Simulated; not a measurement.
# Relaxing ThI4 (P2_1/c) (120 atoms)

Wanted: the relaxed structure of ThI4 (P2_1/c) (120 atoms) and its electronic structure.

Calculated with an electronic-structure code; Kohn-Sham DFT, PBE, norm-conserving pseudopotentials, plane waves.

### 1. The starting structure

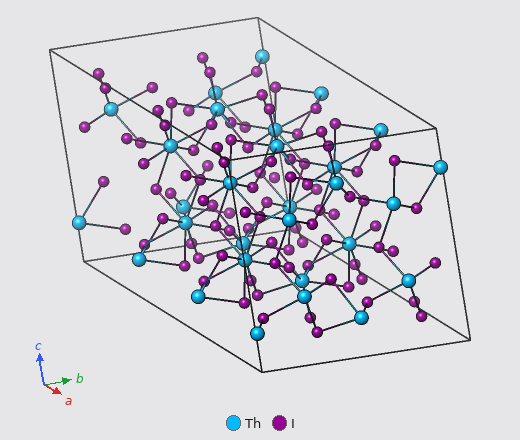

The starting structure, seen slightly off an axis (thorium blue, iodine purple). Bonds to atoms that aren't drawn are left out. Some periodic images of atoms are drawn too.

The cell holds 120 atoms: 24 Th and 96 I. Its edges and angles: a = 23.298 Å, b = 16.136 Å, c = 14.283 Å, α = 90.0°, β = 113.8°, γ = 90.0°. It derives from ThI4 (P2_1/c), repeated 3×2×1. ThI4, space group P2_1/c, structure from the Crystallography Open Database, 3 x 2 x 1 conventional cells; every coordinate displaced by a Gaussian of 0.01 Å.

Before any run, some limits are plain. Sampling is at Γ alone, for a cell whose shortest periodic width is 13 Å. The levels lack spin–orbit coupling, which is large for the heavy elements here.

### 2. Single point at the start

The forces at the start show how far the geometry lies from a minimum of this functional.

input.yaml reads:

```yaml
crystal:
  lattice:
    - [23.298, 0.0, 0.0]
    - [0.0, 16.136, 0.0]
    - [-5.77152, 0.0, 13.06465]
  atoms:
    - { symbol: Th, position: [0.00135, 0.00669, 0.18257] }
    - { symbol: Th, position: [0.33078, 0.25733, 0.31666] }
    - { symbol: Th, position: [0.33168, 0.49234, 0.81715] }
    - { symbol: Th, position: [0.00135, 0.24212, 0.68277] }
    - { symbol: I, position: [0.08401, 0.45508, 0.06045] }
    - { symbol: I, position: [0.25034, 0.20538, 0.44085] }
    - { symbol: I, position: [0.24962, 0.04506, 0.94183] }
    - { symbol: I, position: [0.08284, 0.29406, 0.5588] }
    - { symbol: I, position: [0.2264, 0.12707, 0.17933] }
    - { symbol: I, position: [0.10677, 0.37801, 0.32063] }
    - { symbol: I, position: [0.10597, 0.37362, 0.82035] }
    - { symbol: I, position: [0.22735, 0.12405, 0.68064] }
    - { symbol: I, position: [0.25723, 0.34705, 0.09764] }
    - { symbol: I, position: [0.07567, 0.09648, 0.40236] }
    - { symbol: I, position: [0.07608, 0.15441, 0.90307] }
    - { symbol: I, position: [0.25813, 0.40451, 0.59886] }
    - { symbol: I, position: [0.05009, 0.18192, 0.15127] }
    - { symbol: I, position: [0.28431, 0.43194, 0.34902] }
    - { symbol: I, position: [0.28391, 0.31826, 0.84938] }
    - { symbol: I, position: [0.05043, 0.06791, 0.65071] }
    - { symbol: Th, position: [0.00173, 0.50568, 0.18227] }
    - { symbol: Th, position: [0.33122, 0.75728, 0.31606] }
    - { symbol: Th, position: [0.3307, 0.99196, 0.81544] }
    - { symbol: Th, position: [0.00142, 0.74281, 0.68395] }
    - { symbol: I, position: [0.08411, 0.95487, 0.05904] }
    - { symbol: I, position: [0.25093, 0.70492, 0.44355] }
    - { symbol: I, position: [0.25044, 0.54591, 0.94091] }
    - { symbol: I, position: [0.08335, 0.79482, 0.55765] }
    - { symbol: I, position: [0.22707, 0.62582, 0.17985] }
    - { symbol: I, position: [0.10596, 0.87697, 0.31916] }
    - { symbol: I, position: [0.10654, 0.87368, 0.82001] }
    - { symbol: I, position: [0.22674, 0.62358, 0.67983] }
    - { symbol: I, position: [0.25656, 0.84616, 0.0964] }
    - { symbol: I, position: [0.07647, 0.59577, 0.40185] }
    - { symbol: I, position: [0.07645, 0.65354, 0.90278] }
    - { symbol: I, position: [0.25758, 0.90393, 0.59914] }
    - { symbol: I, position: [0.05068, 0.68144, 0.15187] }
    - { symbol: I, position: [0.283, 0.93213, 0.34737] }
    - { symbol: I, position: [0.28183, 0.81781, 0.84643] }
    - { symbol: I, position: [0.04974, 0.56861, 0.65154] }
    - { symbol: Th, position: [0.33582, 0.00829, 0.18404] }
    - { symbol: Th, position: [0.66487, 0.25685, 0.31625] }
    - { symbol: Th, position: [0.66478, 0.49248, 0.81642] }
    - { symbol: Th, position: [0.33597, 0.24183, 0.68467] }
    - { symbol: I, position: [0.4159, 0.45555, 0.05874] }
    - { symbol: I, position: [0.58436, 0.20514, 0.44256] }
    - { symbol: I, position: [0.58376, 0.04556, 0.9415] }
    - { symbol: I, position: [0.41503, 0.29593, 0.55797] }
    - { symbol: I, position: [0.56089, 0.12766, 0.18042] }
    - { symbol: I, position: [0.43948, 0.37632, 0.31903] }
    - { symbol: I, position: [0.43884, 0.37293, 0.82025] }
    - { symbol: I, position: [0.5604, 0.12283, 0.68029] }
    - { symbol: I, position: [0.59067, 0.34482, 0.09789] }
    - { symbol: I, position: [0.40971, 0.09505, 0.40277] }
    - { symbol: I, position: [0.40966, 0.15432, 0.90335] }
    - { symbol: I, position: [0.59057, 0.40355, 0.59732] }
    - { symbol: I, position: [0.38295, 0.18141, 0.15201] }
    - { symbol: I, position: [0.61613, 0.43228, 0.347] }
    - { symbol: I, position: [0.6173, 0.31832, 0.849] }
    - { symbol: I, position: [0.38343, 0.06693, 0.65258] }
    - { symbol: Th, position: [0.33564, 0.5076, 0.18399] }
    - { symbol: Th, position: [0.66423, 0.75778, 0.31553] }
    - { symbol: Th, position: [0.66399, 0.99234, 0.81594] }
    - { symbol: Th, position: [0.33623, 0.74306, 0.68462] }
    - { symbol: I, position: [0.41626, 0.95476, 0.05945] }
    - { symbol: I, position: [0.58342, 0.70518, 0.44105] }
    - { symbol: I, position: [0.58403, 0.54627, 0.94266] }
    - { symbol: I, position: [0.41622, 0.79507, 0.5589] }
    - { symbol: I, position: [0.56099, 0.62618, 0.17964] }
    - { symbol: I, position: [0.43997, 0.8776, 0.32041] }
    - { symbol: I, position: [0.4395, 0.87337, 0.82009] }
    - { symbol: I, position: [0.56011, 0.62371, 0.68078] }
    - { symbol: I, position: [0.59164, 0.84506, 0.09812] }
    - { symbol: I, position: [0.40922, 0.5952, 0.40302] }
    - { symbol: I, position: [0.40879, 0.65421, 0.90113] }
    - { symbol: I, position: [0.59088, 0.90439, 0.59658] }
    - { symbol: I, position: [0.38305, 0.68198, 0.15205] }
    - { symbol: I, position: [0.61574, 0.93127, 0.34886] }
    [... 36 atom lines left out ...]
    - { symbol: I, position: [0.74195, 0.6546, 0.90168] }
    - { symbol: I, position: [0.92429, 0.90441, 0.59773] }
    - { symbol: I, position: [0.71628, 0.68328, 0.15148] }
    - { symbol: I, position: [0.94992, 0.93177, 0.34922] }
    - { symbol: I, position: [0.95019, 0.81821, 0.84935] }
    - { symbol: I, position: [0.71712, 0.56736, 0.65169] }
kpoints:
  mp_grid: { grid: [1, 1, 1] }
hamiltonian:
  xc: pbe
  pseudopotentials: { kind: nc, accuracy: standard }
scf:
  occupations: { method: fixed }
output:
  forces: true
```

Run with:

```sh
$ dft run input.yaml --threads 16 --pin off --max-ram 31232MiB --backend cpu --events-out ev --progress --plain --runs-dir out
```

Numbers of over 12 decimals in the logs are rounded to 6 here.

Log:

```text
Engine: dft, aarch64-unknown-linux-gnu
Pseudopotentials: kind: nc
Pseudopotential: Th, nc, valence charge 22, recommended cutoff 950 eV (normal), Th.nc.paw
Pseudopotential: I, nc, valence charge 7, recommended cutoff 952.398519 eV (normal), I.nc.paw (PseudoDojo's, or run here from an input of PseudoDojo's; its table is named by hamiltonian.pseudopotentials.accuracy)
[... 5 lines on functional and potentials left out ...]
Crystal: 120 atoms, lattice volume = 4911.479 Å³
Basis set: ecut = 952.398519 eV, 327779 PW (Γ), exchange–correlation on 480×360×288 points (8 copies of the dense FFT grid, shifted against one another)
Bands: 720, of which v1, the nominal top of the filled ones, is band 600 counted from 1 (599 counted from 0)
Symmetry: 1 space group operations
Space group: P1 (ITA 1), of the structure as read, at distance tolerance 1.7e-4 Å
k-points: 1
[... 2 lines on functional and potentials left out ...]
Initial density: superposition of atomic densities (chi_scale 0.1, normalization cell, long waves kept (reshape's long-wave potential 0.05 eV rms))
Initial wavefunctions: pseudopotential atomic-orbital guess
Functional: x = pbe(κ = 0.804, μ = 0.219515), c = pbe(β = 0.066725)
SCF iter   1: F=—  HF=-147757.163268 eV  |F-HF|=—  |Δ(HF+E_count)|=         —  Δρ=3.72e-1  dr2=1.91e4  ethr=3.10e-3  ⟨swp⟩=5.0  Hψ=2629  notcnv=0  defer=90
preconditioner: auto → Resta (q_TF=auto, 2.157 Å⁻¹)  ε∞=15.0  [insulator: Δε(μ)=0.000 eV  Ē_g=3.926 eV  n_scr=840 (ndim 8)  ℏωp=14.7 eV  f_vac=0.043  ε∞_Penn≈15.0]
SCF iter   2: F=—  HF=-148293.470831 eV  |F-HF|=—  |Δ(HF+E_count)|=    5.36e2  Δρ=1.62e-1  dr2=2.27e3  ethr=3.10e-3  ⟨swp⟩=8.0  Hψ=3116  notcnv=0  defer=120
SCF iter   3: F=—  HF=-147711.748779 eV  |F-HF|=—  |Δ(HF+E_count)|=    5.82e2  Δρ=1.04e-1  dr2=1.08e3  ethr=3.10e-3  ⟨swp⟩=8.0  Hψ=2267  notcnv=0  defer=116
SCF iter   4: F=—  HF=-147292.885282 eV  |F-HF|=—  |Δ(HF+E_count)|=    4.19e2  Δρ=3.72e-2  dr2=1.74e2  ethr=3.10e-3  ⟨swp⟩=9.0  Hψ=2367  notcnv=0  defer=117
SCF iter   5: F=—  HF=-147231.739724 eV  |F-HF|=—  |Δ(HF+E_count)|=    6.11e1  Δρ=5.17e-3  dr2=1.92e0  ethr=3.10e-3  ⟨swp⟩=6.0  Hψ=1691  notcnv=0  defer=117
SCF iter   6: F=—  HF=-147244.848909 eV  |F-HF|=—  |Δ(HF+E_count)|=    1.31e1  Δρ=2.70e-2  dr2=1.02e2  ethr=1.60e-4  ⟨swp⟩=9.0  Hψ=3129  notcnv=0  defer=115
SCF iter   7: F=—  HF=-147231.649367 eV  |F-HF|=—  |Δ(HF+E_count)|=    1.32e1  Δρ=5.22e-3  dr2=1.17e0  ethr=1.60e-4  ⟨swp⟩=7.0  Hψ=2753  notcnv=0  defer=116
SCF iter   8: F=—  HF=-147231.416510 eV  |F-HF|=—  |Δ(HF+E_count)|=   2.33e-1  Δρ=1.86e-3  dr2=2.41e-1  ethr=9.72e-5  ⟨swp⟩=4.0  Hψ=1774  notcnv=0  defer=118
SCF iter   9: F=—  HF=-147231.382476 eV  |F-HF|=—  |Δ(HF+E_count)|=   3.40e-2  Δρ=4.24e-4  dr2=1.95e-2  ethr=2.01e-5  ⟨swp⟩=4.0  Hψ=909  notcnv=0  defer=118
SCF iter  10: F=—  HF=-147231.385210 eV  |F-HF|=—  |Δ(HF+E_count)|=   2.73e-3  Δρ=1.43e-4  dr2=3.14e-3  ethr=1.62e-6  ⟨swp⟩=4.0  Hψ=1213  notcnv=0  defer=118
SCF iter  11: F=—  HF=-147231.385795 eV  |F-HF|=—  |Δ(HF+E_count)|=   5.85e-4  Δρ=4.29e-5  dr2=4.90e-4  ethr=2.62e-7  ⟨swp⟩=2.0  Hψ=1217  notcnv=0  defer=118
SCF iter  12: F=—  HF=-147231.385978 eV  |F-HF|=—  |Δ(HF+E_count)|=   1.83e-4  Δρ=1.27e-4  dr2=2.17e-3  ethr=4.09e-8  ⟨swp⟩=4.0  Hψ=1693  notcnv=0  defer=118  recentre
SCF iter  13: F=—  HF=-147231.385492 eV  |F-HF|=—  |Δ(HF+E_count)|=   4.86e-4  Δρ=2.98e-5  dr2=1.24e-4  ethr=4.09e-8  ⟨swp⟩=3.0  Hψ=1231  notcnv=0  defer=118
SCF iter  14: F=—  HF=-147231.385494 eV  |F-HF|=—  |Δ(HF+E_count)|=   2.07e-6  Δρ=7.97e-6  dr2=1.49e-5  ethr=1.03e-8  ⟨swp⟩=2.0  Hψ=1095  notcnv=0  defer=118
SCF iter  15: F=—  HF=-147231.394023 eV  |F-HF|=—  |Δ(HF+E_count)|=   8.53e-3  Δρ=3.38e-6  dr2=3.27e-6  ethr=1.24e-9  ⟨swp⟩=3.0  Hψ=1257  notcnv=0  defer=118
SCF iter  16: F=—  HF=-147231.394023 eV  |F-HF|=—  |Δ(HF+E_count)|=   9.81e-8  Δρ=1.29e-6  dr2=3.09e-7  ethr=2.73e-10  ⟨swp⟩=2.0  Hψ=1190  notcnv=0  defer=118
SCF iter  17: F=-147231.394023 eV  HF=-147231.394023 eV  |F-HF|=3.49e-10  |Δ(HF+E_count)|=   8.42e-8  Δρ=5.24e-7  dr2=3.05e-8  ethr=8.33e-12  ⟨swp⟩=7.0  Hψ=3114  notcnv=0
SCF 1 converged in 17 iterations: F = -147231.394023 eV  dr2 = 3.05e-8
SCF converged after 17 iterations
Free energy (F): -147231.394023 eV
Harris-Foulkes:  -147231.394023 eV  (|F-HF|=3.49e-10)
Internal energy: -147231.394023 eV  (E = F + TS)
E sigma→0 (E₀):  -147231.394023 eV
Fermi energy:    5.341878 eV
--- Per-component energies (eV) ---
  E_band       = -21468.487886
  E_kinetic    = 48511.667051
  E_local      = -145879.274490  (includes V_loc(G=0)·N_el)
  E_nonlocal   = -4253.580683
  E_hartree    = 50399.757293
  E_xc         = -22181.477895
  E_vxc        = -20646.831748  (∫ρ·V_xc dr)
  E_ewald      = -73828.485301
  E_smearing   = -0.000000  (= −TS)
  E_closure    = 0.000000  (closes the sum)
  Σ components = -147231.394023   (vs F -147231.394023, Δ=0.00e0)
--- Forces (eV/Å), atoms counted from 1 ---
  atom   1  Th     0.12664054     0.15727344    -0.03231713
  atom   2  Th     0.03218026    -0.00809815     0.00397837
  atom   3  Th    -0.17233943     0.06170349    -0.03080333
  atom   4  Th     0.12949988     0.01954461     0.04192883
  atom   5  I     -0.00222526    -0.00341483    -0.09735316
  atom   6  I     -0.05943472    -0.02738029     0.04796289
  atom   7  I      0.07807524    -0.01681240    -0.05315173
  atom   8  I      0.03392458     0.04276293     0.03225767
  atom   9  I      0.01302003     0.01440528     0.04064600
  atom  10  I     -0.04645461    -0.10205560     0.00850285
  atom  11  I      0.04108338    -0.03275781    -0.04626495
  atom  12  I     -0.05685369    -0.03807725    -0.00628881
  atom  13  I     -0.02767587    -0.11626308    -0.09219261
  atom  14  I      0.03699049    -0.12372971     0.06544066
[...]
atom 119  I      0.00021214    -0.03796995     0.02496569
  atom 120  I     -0.01742690    -0.00062199    -0.05546136
  max |Σ_I F_I| component: 4.13e-5 eV/Å
```

Run time: 3 min. Hardware: 16 threads of Arm Neoverse V2, shared host; peak memory 22 GiB; 48 min of CPU time.

Read from the output:

* free energy: -147231.3940 eV
* free energy per atom: -1226.9283 eV/atom
* SCF cycles: 17
* r.m.s. force component: 0.07403 eV/Å
* longest force: 0.314 eV/Å
* Fermi energy: 5.342 eV

The r.m.s. force component of 0.074 eV/Å sets the starting point.

Length of the force by element:

| element | coordination | atoms | mean length of the force (eV/Å) | spread | least | most |
| --- | --- | --- | --- | --- | --- | --- |
| I | all | 96 | 0.101 | 0.05 | 0.0274 | 0.270 |
| Th | all | 24 | 0.163 | 0.0722 | 0.0334 | 0.314 |

### 3. Relaxation

The atoms are relaxed in the fixed cell, aiming at the force tolerance of the input.

input.yaml, as its differences from that of step 2:

```diff
@@ -16 +16,4 @@
   forces: true
+relax:
+  f_tol: 0.03
+  max_steps: 60
```

Log:

```text
[...]
Crystal: 120 atoms, lattice volume = 4911.479 Å³
Basis set: ecut = 952.398519 eV, 327779 PW (Γ), exchange–correlation on 480×360×288 points (8 copies of the dense FFT grid, shifted against one another)
Bands: 720, of which v1, the nominal top of the filled ones, is band 600 counted from 1 (599 counted from 0)
Symmetry: 1 space group operations
[...]
k-points: 1
[...]
SCF iter   1: F=—  HF=-147757.163261 eV  |F-HF|=—  |Δ(HF+E_count)|=         —  Δρ=3.72e-1  dr2=1.91e4  ethr=3.10e-3  ⟨swp⟩=5.0  Hψ=2629  notcnv=0  defer=90
[...]
SCF iter  14: F=-147231.394015 eV  HF=-147231.394026 eV  |F-HF|=1.13e-5  |Δ(HF+E_count)|=   2.21e-5  Δρ=8.32e-6  dr2=1.50e-5  ethr=1.88e-9  ⟨swp⟩=4.0  Hψ=3277  notcnv=0
SCF 1 converged in 14 iterations: F = -147231.394015 eV  dr2 = 1.50e-5
relax step   1: F+E_penalty+E_count = -147231.39401516 eV  Δ(F+E_penalty+E_count) = +0.000e0 eV  max|allowed force component| = 2.848e-1 eV/Å  Δτ_max = 0.0000 Å  (14 SCF iters, dr2 threshold 2.25e-5 eV, accepted)
[...]
relax step   2: F+E_penalty+E_count = -147231.48416270 eV  Δ(F+E_penalty+E_count) = -9.015e-2 eV  max|allowed force component| = 1.978e-1 eV/Å  Δτ_max = 0.0670 Å  (7 SCF iters, dr2 threshold 5.07e-6 eV, accepted)
[...]
relax step   3: F+E_penalty+E_count = -147231.52773992 eV  Δ(F+E_penalty+E_count) = -4.358e-2 eV  max|allowed force component| = 1.227e-2 eV/Å  Δτ_max = 0.0373 Å  (7 SCF iters, dr2 threshold 2.45e-6 eV, accepted)
[...]
relax step   4: F+E_penalty+E_count = -147231.52774001 eV  Δ(F+E_penalty+E_count) = -9.674e-8 eV  max|allowed force component| = 1.232e-2 eV/Å  Δτ_max = 0.0000 Å  (2 SCF iters, accepted)
SCF converged after 2 iterations
Free energy (F): -147231.527740 eV
[...]
Internal energy: -147231.527740 eV  (E = F + TS)
E sigma→0 (E₀):  -147231.527740 eV
Fermi energy:    5.317348 eV
[...]
--- Forces (eV/Å), atoms counted from 1 ---
  atom   1  Th     0.00335361     0.00127232     0.00331095
  atom   2  Th     0.00073384     0.00806971    -0.00313140
  atom   3  Th    -0.00581538    -0.00016862     0.00439595
  atom   4  Th     0.00298298     0.00012819     0.00549959
  atom   5  I     -0.00294261    -0.00051503     0.00181943
  atom   6  I      0.00263148    -0.00053210     0.00094152
  atom   7  I     -0.00031168    -0.00037907    -0.00353463
  atom   8  I     -0.00068035    -0.00023258    -0.00339468
  atom   9  I     -0.00100004    -0.00248473     0.00098737
  atom  10  I     -0.00139488    -0.00185557    -0.00109460
  atom  11  I     -0.00124857    -0.00226439    -0.00216433
  atom  12  I     -0.00255086     0.00039790     0.00325064
  atom  13  I     -0.00222082    -0.00259047     0.00197197
  atom  14  I      0.00328796    -0.00181776     0.00253034
[...]
atom 119  I      0.00200331     0.00028899     0.00124718
  atom 120  I     -0.00144701     0.00116538    -0.00182326
  max |Σ_I F_I| component: 4.16e-5 eV/Å
--- Relaxed structure (4 steps of the walk, 4 accepted, 0 SCFs on fresh bases) ---
  F+E_penalty+E_count = -147231.52774001 eV   max|allowed force component| = 1.232e-2 eV/Å
  atoms:
    - { symbol: Th, position: [0.0016794, 0.00796745, 0.182509] }
    - { symbol: Th, position: [0.331612, 0.257784, 0.317548] }
    - { symbol: Th, position: [0.331726, 0.492106, 0.817456] }
    - { symbol: Th, position: [0.00168817, 0.242298, 0.682577] }
[...]
- { symbol: I, position: [0.715795, 0.567079, 0.650136] }
```

It took 6.5 min on 16 threads; peak memory 22 GiB.

Relaxation path:

| step | energy less that of the first step (eV) | largest force component (eV/Å) |
| --- | --- | --- |
| 1 | 0.0000 | 0.2848 |
| 2 | -0.0901 | 0.1978 |
| 3 | -0.1337 | 0.0123 |
| 4 | -0.1337 | 0.0123 |

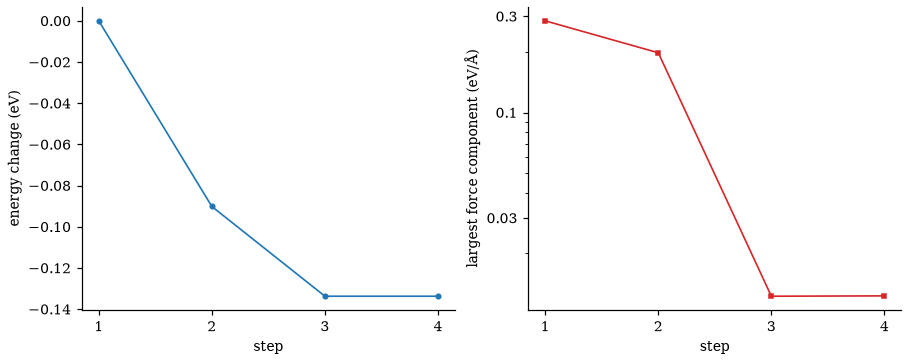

Energy and largest force along the relaxation.

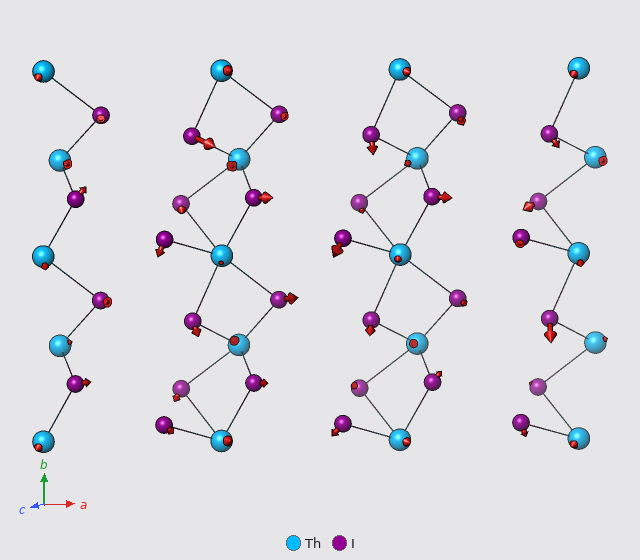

Displacements in the relaxation, exaggerated; the longest in the cell stands for 0.06 Å. Drawn is a slice 4 Å thick, seen along the normal of the ab plane.

The atoms that moved most (Å):

| atom | dx | dy | dz | length |
| --- | --- | --- | --- | --- |
| I39 | 0.037 | -0.015 | 0.048 | 0.063 |
| I99 | 0.000 | -0.037 | 0.031 | 0.049 |
| I48 | 0.038 | -0.025 | 0.013 | 0.048 |
| I37 | -0.025 | 0.028 | -0.025 | 0.045 |
| I78 | 0.031 | 0.028 | 0.014 | 0.044 |
| I73 | -0.040 | 0.011 | -0.012 | 0.043 |
| I58 | 0.012 | 0.013 | 0.039 | 0.043 |
| I67 | -0.014 | -0.031 | -0.019 | 0.039 |

The relaxation changed the energy by -1.11 meV/atom, and atoms moved by 0.026 Å r.m.s., 0.063 Å at most.

### 4. Local order after relaxation

Bonds before and after, by the cutoffs listed below:

| pair | bonds before | bonds after | mean before (Å) | mean after (Å) | spread before (Å) | spread after (Å) |
| --- | --- | --- | --- | --- | --- | --- |
| I-Th | 192 | 192 | 3.201 | 3.207 | 0.058 | 0.055 |

Density 6.00 g/cm³, 40.93 Å³ an atom.

g(r), total and by pair (bins of 0.2 Å):

| r (Å) | total | I-I | I-Th | Th-Th |
| --- | --- | --- | --- | --- |
| 3.10 | 2.62 | 0.00 | 8.20 | 0.00 |
| 3.30 | 2.46 | 0.00 | 7.70 | 0.00 |
| 3.50 | 0.00 | 0.00 | 0.00 | 0.00 |
| 3.70 | 1.40 | 2.19 | 0.00 | 0.00 |
| 3.90 | 3.11 | 4.86 | 0.00 | 0.00 |
| 4.10 | 2.04 | 3.19 | 0.00 | 0.00 |
| 4.30 | 0.71 | 1.10 | 0.00 | 0.00 |
| 4.50 | 0.48 | 0.25 | 0.00 | 8.15 |
| 4.70 | 0.29 | 0.46 | 0.00 | 0.00 |
| 4.90 | 0.56 | 0.86 | 0.00 | 0.00 |
| 5.10 | 0.38 | 0.40 | 0.00 | 3.04 |
| 5.30 | 0.46 | 0.36 | 0.70 | 0.00 |
| 5.50 | 1.28 | 0.69 | 2.63 | 0.00 |
| 5.70 | 0.62 | 0.63 | 0.67 | 0.00 |
| 5.90 | 0.94 | 1.17 | 0.60 | 0.00 |
| 6.10 | 2.01 | 2.06 | 2.18 | 0.00 |
| 6.30 | 0.90 | 0.91 | 1.01 | 0.00 |
| 6.50 | 0.46 | 0.48 | 0.49 | 0.00 |
| 6.70 | 1.30 | 0.90 | 2.27 | 0.00 |
| 6.90 | 0.82 | 0.64 | 1.29 | 0.00 |
| 7.10 | 0.97 | 0.70 | 1.62 | 0.00 |
| 7.30 | 1.04 | 1.24 | 0.76 | 0.00 |
| 7.50 | 1.19 | 1.40 | 0.71 | 1.46 |
| 7.70 | 1.29 | 1.83 | 0.00 | 2.69 |
| 7.90 | 0.94 | 0.65 | 1.62 | 0.00 |

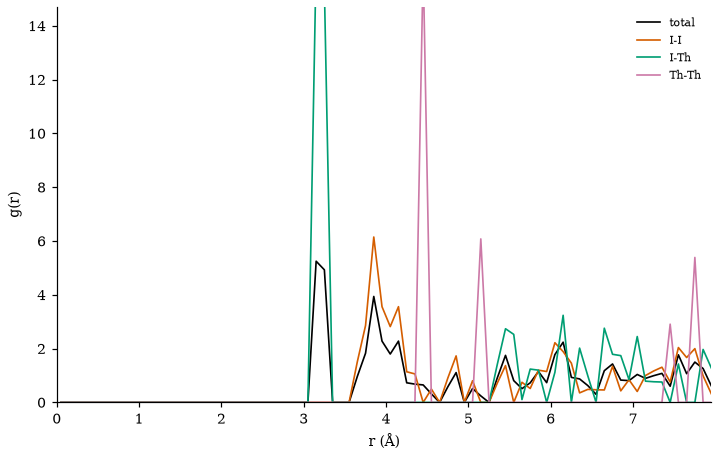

Pair distribution functions, with peaks cut at 14.

Bonds by pair of elements; cutoffs follow the first minimum of g(r), held within bounds set by covalent radii, and pairs that aren't listed don't count as bonded:

| pair A-B | cutoff (Å) | bonds | mean length (Å) | spread (Å) | shortest (Å) | B about A | A about B |
| --- | --- | --- | --- | --- | --- | --- | --- |
| I-Th | 4.04 | 192 | 3.21 | 0.055 | 3.14 | 2 | 8 |

How many atoms have how many bonded neighbours:

| element | mean | 2 | 8 |
| --- | --- | --- | --- |
| I | 2 | 96 | 0 |
| Th | 8 | 0 | 24 |

Bond angles (no mean is given where the spread exceeds 20°):

| angle | count | mean (°) | spread (°) |
| --- | --- | --- | --- |
| I-Th-I | 672 | - | - |
| Th-I-Th | 96 | 93.5 | 7.8 |

By these cutoffs all I atoms have 2 and all Th atoms have 8 bonded neighbours.

(Continued in part 2 of 2.)

[Logs are printed without paths, hosts, clocks, repeated set-up lines and the standing remarks that a program may print on its own settings, such as how far it seeks lower states.]

[Hosts, paths, dates, database ids (printed as entryN), source tags and the programs' standing remarks are cut or masked in the printed files.]
